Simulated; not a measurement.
# Li3Al2 (R-3m) as a reference phase

Aim: the relaxed structure and energy per atom of Li3Al2 (R-3m), a reference for formation energies.

Method: plane-wave PAW DFT, r2SCAN; relaxation of a reference phase for chemical potentials; PAW set soft_1.

**1. The structure**

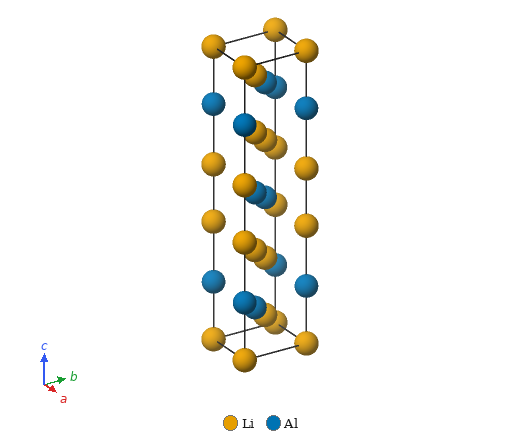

The cell as given, slightly off an axis (lithium orange, aluminium blue). This picture shows the conventional cell, with its axes. Some periodic images of atoms are drawn too.

**2. Reference phase**

Lattice and positions are set free, within the symmetry that the program keeps.

Contents of r2scan/input.yaml:

```yaml
crystal:
  lattice:
    - [2.2169471, 1.279955, 4.706365]
    - [-2.2169471, 1.279955, 4.706365]
    - [0.0, -2.55991, 4.706365]
  atoms:
    - { symbol: Li, position: [0.59778975, 0.59778975, 0.59778975] }
    - { symbol: Li, position: [0.40221025, 0.40221025, 0.40221025] }
    - { symbol: Li, position: [1.0, 0.0, 0.0] }
    - { symbol: Al, position: [0.19635183, 0.19635183, 0.19635183] }
    - { symbol: Al, position: [0.80364817, 0.80364817, 0.80364817] }
basis:
  ecutwfc: 500
  xc_grid: 2
hamiltonian:
  xc: r2scan
  pseudopotentials: { kind: paw, paw: { folder: soft_1 } }
kpoints:
  mp_grid: { grid: [10, 10, 10] }
scf:
  occupations: { method: fermi_dirac, width: 0.05 }
  max_iter: 150
output:
  forces: true
  stress: true
relax:
  f_tol: 0.01
  max_steps: 60
  cell: {}
checkpoint:
  write: "../r2scan.run"
  compress: false
  write_wavefunctions: false
  write_every: 100000
```

Command:

```
$ dft run input.yaml --threads 4 --pin off --max-ram 6594MiB --backend cpu --events-out ev --progress --plain --runs-dir out
```

Numbers of over 12 decimals in the logs are rounded to 6 here.

Log:

```text
[... repeated set-up lines and file paths are left out, and long positions are rounded to six places ...]
Engine: dft, x86_64-unknown-linux-gnu
Pseudopotentials: kind: paw
Pseudopotential: Li, paw, valence charge 3, recommended cutoff 500 eV (meta_gga), soft_1/Li.paw
Pseudopotential: Al, paw, valence charge 3, recommended cutoff 500 eV (meta_gga), soft_1/Al.paw
Functional definition: r2SCAN
  parameter k0 = 0.174
  parameter k1 = 0.065
  parameter a1 = 4.9479
  exchange = r2scan_x(k0 = k0, k1 = k1, a1 = a1)
  correlation = r2scan_c
Crystal: 5 atoms, lattice volume = 80.128 Å³
Basis set: ecut = 500 eV, 1991 PW (Γ), exchange–correlation on 80×80×80 points (8 copies of the dense FFT grid, shifted against one another)
Bands: 13, of which v1, the nominal top of the filled ones, is band 8 counted from 1 (7 counted from 0)
Symmetry: 12 space group operations
Space group: R-3m (ITA 166), of the structure as read, at distance tolerance 4.3e-5 Å
k-points: 116 of 1000
Non-local potential: Li, projectors of the file, l = 0: 3, l = 1: 2, l = 2: 1
Non-local potential: Al, projectors of the file, l = 0: 2, l = 1: 2, l = 2: 1
PAW form: soft (Blöchl's): semilocal exchange-correlation on the pseudo side does not see the compensation charge
PAW frozen core: Al, regenerated for the run's functional (the file was generated under x = pbe(κ = 0.804, μ = 0.219515), c = pbe(β = 0.066725))
PAW one-centre angular grid: Li, 302 points (default); XC on 295 of its mesh's 2161 points in the sphere
PAW one-centre angular grid: Al, 302 points (default); XC on 160 Gauss nodes
Initial density: superposition of atomic densities (chi_scale 0.1, normalization cell, long waves kept (reshape's long-wave potential 0.00 eV rms))
Initial wavefunctions: pseudopotential atomic-orbital guess
Functional: x = r2scan, c = r2scan; τ floored in thin density (d = 2e-4 eV/Å³)
iter 1 solved again at ethr=2.04e-3 eV; its pass at ethr=3.10e-3 eV (dr2=3.06e-1 eV) is discarded
SCF iter   1: F=—  HF=-1697.079970 eV  |F-HF|=—  |Δ(HF+E_count)|=         —  Δρ=1.77e-2  dr2=3.06e-1  dr2_τ=8.15e-3  ethr=2.04e-3  ⟨swp⟩=1.0  Hψ=12119  notcnv=0
preconditioner: auto → Kerker (q_TF=auto, 2.064 Å⁻¹)  [metal: Δε(μ)=0.049 eV  Ē_g=6.925 eV  σ=0.050 eV  W_gap=0.23  n_scr=14 (ndim 8)  ℏωp=12.4 eV  f_vac=0.000  D(μ)=0.86/eV (n_scr^D=2)]
SCF iter   2: F=—  HF=-1697.188466 eV  |F-HF|=—  |Δ(HF+E_count)|=   1.08e-1  Δρ=1.19e-2  dr2=1.42e-1  dr2_τ=5.40e-4  ethr=2.04e-3  ⟨swp⟩=2.0  Hψ=2132  notcnv=0
SCF iter   3: F=—  HF=-1697.194880 eV  |F-HF|=—  |Δ(HF+E_count)|=   6.41e-3  Δρ=1.12e-3  dr2=1.24e-3  dr2_τ=2.55e-5  ethr=9.46e-4  ⟨swp⟩=2.2  Hψ=2541  notcnv=0
SCF iter   4: F=—  HF=-1697.196170 eV  |F-HF|=—  |Δ(HF+E_count)|=   1.29e-3  Δρ=4.21e-4  dr2=2.56e-4  dr2_τ=7.31e-7  ethr=8.26e-6  ⟨swp⟩=2.2  Hψ=2025  notcnv=0
SCF iter   5: F=—  HF=-1697.196300 eV  |F-HF|=—  |Δ(HF+E_count)|=   1.30e-4  Δρ=1.32e-4  dr2=3.26e-5  dr2_τ=4.72e-8  ethr=1.71e-6  ⟨swp⟩=2.0  Hψ=1951  notcnv=0
SCF iter   6: F=—  HF=-1697.196314 eV  |F-HF|=—  |Δ(HF+E_count)|=   1.39e-5  Δρ=2.34e-5  dr2=4.57e-7  dr2_τ=3.57e-9  ethr=2.17e-7  ⟨swp⟩=2.0  Hψ=2016  notcnv=0
SCF iter   7: F=-1697.196314 eV  HF=-1697.196314 eV  |F-HF|=3.09e-8  |Δ(HF+E_count)|=   5.96e-7  Δρ=4.59e-6  dr2=1.95e-8  dr2_τ=2.59e-10  ethr=6.67e-10  ⟨swp⟩=4.2  Hψ=4242  notcnv=0
SCF 1 converged in 7 iterations: F = -1697.196314 eV  dr2 = 1.95e-8
  greatest PAW one-centre occupation: 0.999 electrons in one spin orbital (limit 2), on the Li atom at site 2 (counted from 0), in its partial waves of l = 0
relax step   1: F+E_penalty+E_count = -1697.19631418 eV  Δ(F+E_penalty+E_count) = +0.000e0 eV  max|allowed force component| = 5.231e-2 eV/Å  Δτ_max = 0.0000 Å  P = +0.364 GPa  Ω = 80.128 Å³  (7 SCF iters, dr2 threshold 1.00e-7 eV, accepted)
[... the SCF cycles and remarks between the steps are left out from here to the last step ...]
relax step   2: F+E_penalty+E_count = -1697.19413640 eV  Δ(F+E_penalty+E_count) = +2.178e-3 eV  max|allowed force component| = 1.068e-1 eV/Å  Δτ_max = 0.0435 Å  P = -0.111 GPa  Ω = 81.184 Å³  energy of the carried Pulay correction = -4.127e-5 eV  (5 SCF iters, dr2 threshold 5.00e-7 eV, rejected (line search))
relax step   3: F+E_penalty+E_count = -1697.19790799 eV  Δ(F+E_penalty+E_count) = -1.594e-3 eV  max|allowed force component| = 2.862e-3 eV/Å  Δτ_max = 0.0158 Å  P = +0.033 GPa  Ω = 80.777 Å³  energy of the carried Pulay correction = -2.548e-5 eV  (8 SCF iters, accepted)
Initial wavefunctions: pseudopotential atomic-orbital guess (no wavefunctions were taken with the density)
iter 1 solved again at ethr=3.08e-8 eV; its pass at ethr=3.10e-3 eV (dr2=4.63e-6 eV) is discarded
SCF iter   1: F=—  HF=-1697.197888 eV  |F-HF|=—  |Δ(HF+E_count)|=         —  Δρ=5.23e-5  dr2=3.96e-8  dr2_τ=6.68e-10  ethr=3.08e-8  ⟨swp⟩=2.7  Hψ=13642  notcnv=0
SCF iter   2: F=—  HF=-1697.197921 eV  |F-HF|=—  |Δ(HF+E_count)|=   3.34e-5  Δρ=2.64e-5  dr2=1.00e-8  dr2_τ=4.40e-8  ethr=2.64e-10  ⟨swp⟩=2.0  Hψ=2369  notcnv=0
SCF iter   3: F=—  HF=-1697.197933 eV  |F-HF|=—  |Δ(HF+E_count)|=   1.20e-5  Δρ=1.01e-6  dr2=1.20e-10  dr2_τ=6.13e-11  ethr=6.69e-11  ⟨swp⟩=2.0  Hψ=2396  notcnv=0
SCF iter   4: F=—  HF=-1697.197933 eV  |F-HF|=—  |Δ(HF+E_count)|=   1.56e-8  Δρ=2.41e-7  dr2=5.69e-11  dr2_τ=7.82e-13  ethr=1.00e-12  ⟨swp⟩=4.0  Hψ=4230  notcnv=0
SCF iter   5: F=-1697.197933 eV  HF=-1697.197933 eV  |F-HF|=3.41e-12  |Δ(HF+E_count)|=  2.50e-10  Δρ=4.58e-8  dr2=3.12e-12  dr2_τ=1.91e-14  ethr=1.00e-12  ⟨swp⟩=4.0  Hψ=4216  notcnv=0
SCF 4 converged in 5 iterations: F = -1697.197933 eV  dr2 = 3.12e-12
relax step   4: F+E_penalty+E_count = -1697.19793314 eV  Δ(F+E_penalty+E_count) = -2.515e-5 eV  max|allowed force component| = 2.860e-3 eV/Å  Δτ_max = 0.0000 Å  P = +0.033 GPa  Ω = 80.777 Å³  stress off target by 3.72e-2 GPa  SCF on the basis re-selected at this cell (its energy is not comparable with the rows above)  (5 SCF iters)
basis re-selected at this cell: Δ(F+E_penalty+E_count) = -2.515e-5 eV, ΔP = -0.000 GPa vs the last step (what re-selecting the basis moved, of the pressure what is left beyond the Pulay correction that the steps carried, after the strain that the cell walked [...]
SCF converged after 5 iterations
Free energy (F): -1697.197933 eV
Harris-Foulkes:  -1697.197933 eV  (|F-HF|=3.41e-12)
Internal energy: -1697.190735 eV  (E = F + TS)
E sigma→0 (E₀):  -1697.194334 eV
Entropy (-TS):   -0.007198 eV (-1.440 meV/atom)
Fermi energy:    4.207426 eV
--- Per-component energies (eV) ---
  E_band       = -254.812794
  E_kinetic    = 92.556299
  E_local      = -377.150998  (includes V_loc(G=0)·N_el)
  E_nonlocal   = -39.178102
  E_hartree    = 115.253221
  E_xc         = -94.042723
  E_vxc        = -96.410876  (∫ρ·V_xc dr)
  E_paw        = -1024.652452  (= ΣΔE_a)
  E_vpaw       = -69.256913  (= ΣTr[D̂ρ^β])
  E_aug_tail   = 0.000438  (compensation charges beyond the density's cutoff)
  E_vtau       = 4.120927  (kinetic-family band-sum trace: ∫τ·v_τ [+ j·A + Jᵃ·Aᵃ] dr)
  E_ewald      = -369.856201
  E_core_change = -0.120216  (= ΣΔE_core)
  E_smearing   = -0.007198  (= −TS)
  E_closure    = 0.000000  (closes the sum)
  Σ components = -1697.197933   (vs F -1697.197933, Δ=0.00e0)
--- Forces (eV/Å), atoms counted from 1 ---
  atom   1  Li     0.00000000     0.00000000     0.00286039
  atom   2  Li    -0.00000000    -0.00000000    -0.00286039
  atom   3  Li     0.00000000     0.00000000     0.00000000
  atom   4  Al     0.00000000    -0.00000000     0.00170961
  atom   5  Al    -0.00000000     0.00000000    -0.00170961
  max |Σ_I F_I| component: 1.39e-17 eV/Å
--- Stress (GPa, compression-positive) ---
        0.031178       0.000000      -0.000000
        0.000000       0.031178      -0.000000
       -0.000000      -0.000000       0.037186
  P = ⅓ Tr σ = 0.0332 GPa (0.332 kbar)
--- Relaxed structure (3 steps of the walk, 2 accepted, 1 SCFs on fresh bases) ---
  F+E_penalty+E_count = -1697.19793314 eV   max|allowed force component| = 2.860e-3 eV/Å   (the final SCF, on the basis selected at the relaxed cell)
  cell:  # Å, volume = 80.7773 Å³
    - [2.223480, 1.283727, 4.716638]
    - [-2.223480, 1.283727, 4.716638]
    - [0, -2.567453, 4.716638]
  atoms:
    - { symbol: Li, position: [0.596668, 0.596668, 0.596668] }
    - { symbol: Li, position: [0.403332, 0.403332, 0.403332] }
    - { symbol: Li, position: [1.0, -5.551115123125783e-17, 0.0] }
    - { symbol: Al, position: [0.196286, 0.196286, 0.196286] }
    - { symbol: Al, position: [0.803714, 0.803714, 0.803714] }
```

The job ended after 22 s (4 threads of Intel Xeon Platinum 8259CL at 2.50GHz (Skylake/Cascade Lake), shared host; peak memory 0.67 GiB; 57 s of CPU time).

Relaxation path:

| step | energy less that of the first step (eV) | largest force component (eV/Å) | pressure (GPa) | volume (Å³) |
| --- | --- | --- | --- | --- |
| 1 | 0.0000 | 0.0523 | 0.36 | 80.13 |
| 2 | 0.0022 | 0.1068 | -0.11 | 81.18 |
| 3 | -0.0016 | 0.0029 | 0.03 | 80.78 |
| 4* | -0.0016 | 0.0029 | 0.03 | 80.78 |

Relaxation steps marked * repeat the geometry before them on a plane-wave basis chosen anew for their cell, so energy and pressure can jump there. Relaxation step 2 was tried and not accepted.

The run keeps the 12 symmetry operations that it works with, so distortions that break them were not tested.

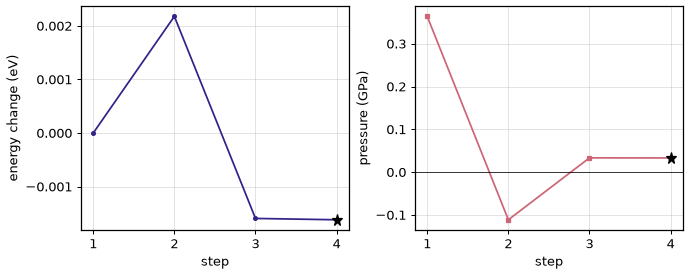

Energy and pressure along the relaxation. Stars mark steps on a basis chosen anew.

| conventional cell, symmetrised | before | after | change |
| --- | --- | --- | --- |
| a (Å) | 4.434 | 4.447 | +0.3 % |
| b (Å) | 4.434 | 4.447 | +0.3 % |
| c (Å) | 14.119 | 14.150 | +0.2 % |
| volume (Å³/atom) | 16.03 | 16.16 | +0.8 % |

The atoms that moved most (Å, as changes of fractional coordinates times the final cell):

| atom | dx | dy | dz | length |
| --- | --- | --- | --- | --- |
| Li1 | 0.000 | 0.000 | -0.016 | 0.016 |
| Li2 | 0.000 | 0.000 | 0.016 | 0.016 |

Final coordinates:

```xyz
5
Lattice="2.2235 1.2837 4.7166 -2.2235 1.2837 4.7166 0.0000 -2.5675 4.7166" Properties=species:S:1:pos:R:3 pbc="T T T"
Li    0.0000    0.0000    8.4428
Li    0.0000    0.0000    5.7071
Li    2.2235    1.2837    4.7166
Al    0.0000    0.0000    2.7774
Al    0.0000    0.0000   11.3725
```

This step gave:

| Quantity | Value |
| --- | --- |
| energy per atom on the program's zero | -339.4389 eV |

The relaxation ends with a largest force component of 0.0029 eV/Å and a pressure of 0.03 GPa.

**3. Outcome**

| Quantity | Value |
| --- | --- |
| formation energy from Li (bcc) and Al (fcc) | -0.192 eV/atom |
| volume per atom, start and end | 16.03 and 16.16 Å³ |
| cell vectors at the end, lengths | 5.370, 5.370, 5.370 Å |

In words: The cell grew by 0.8 % in volume. From the first step to the last the energy fell by 0.002 eV, across changes of basis, and the largest move was 0.016 Å (Li1 and 1 other atom alike). The energy per atom is on the program's own zero and has a meaning only in differences between runs alike.

[Logs are printed without paths, hosts, clocks, repeated set-up lines and the standing remarks that a program may print on its own settings, such as how far it seeks lower states.]

[Elemental Th, Pa, Ac and Ra were run at their measured lattice, without relaxation.]

[Hosts, paths, dates, database ids (printed as entryN), source tags and the programs' standing remarks are cut or masked in the printed files.]
